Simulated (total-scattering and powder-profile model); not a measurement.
# When intensities mislead: texture in Cs₂Se

Cs₂Se (space group Fdd2, No. 43), with a = 10.429 Å, b = 21.269 Å and c = 5.588 Å (computed by DFT). The lines were simulated for Cu Kα₁ radiation, once for crystallites that point in all directions alike and once for a sample with a preferred orientation. Lines that stand closer than their width are drawn as one, and each pattern is scaled to its own strongest.

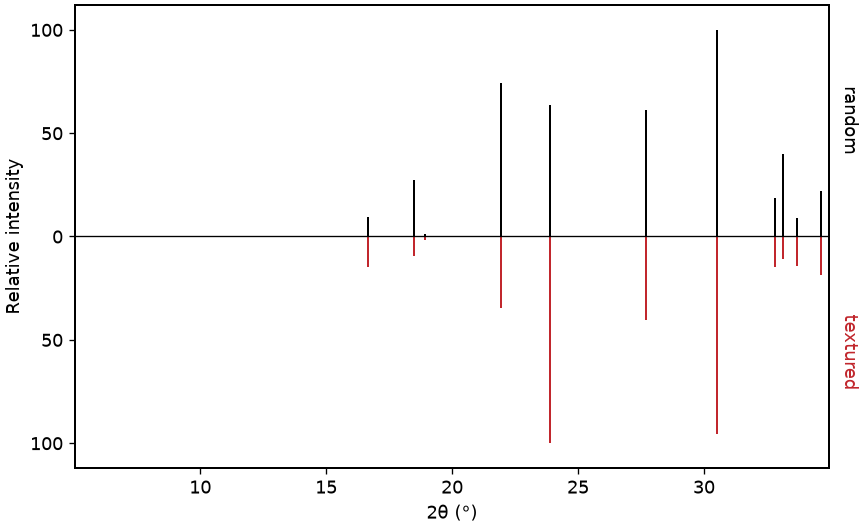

(131) at 22.0° changes most, from 74 % to 35 % of the strongest peak. The texture follows the March–Dollase function with parameter 1.5, over 1: crystallites lie mostly with (001) planes standing on the sample's surface, as needles do, and reflections of planes near to (001) lose. Positions don't change, so such a pattern still fits the lattice but not the intensities that the structure alone would give. Whether Cs₂Se takes this structure at room conditions isn't tested here.
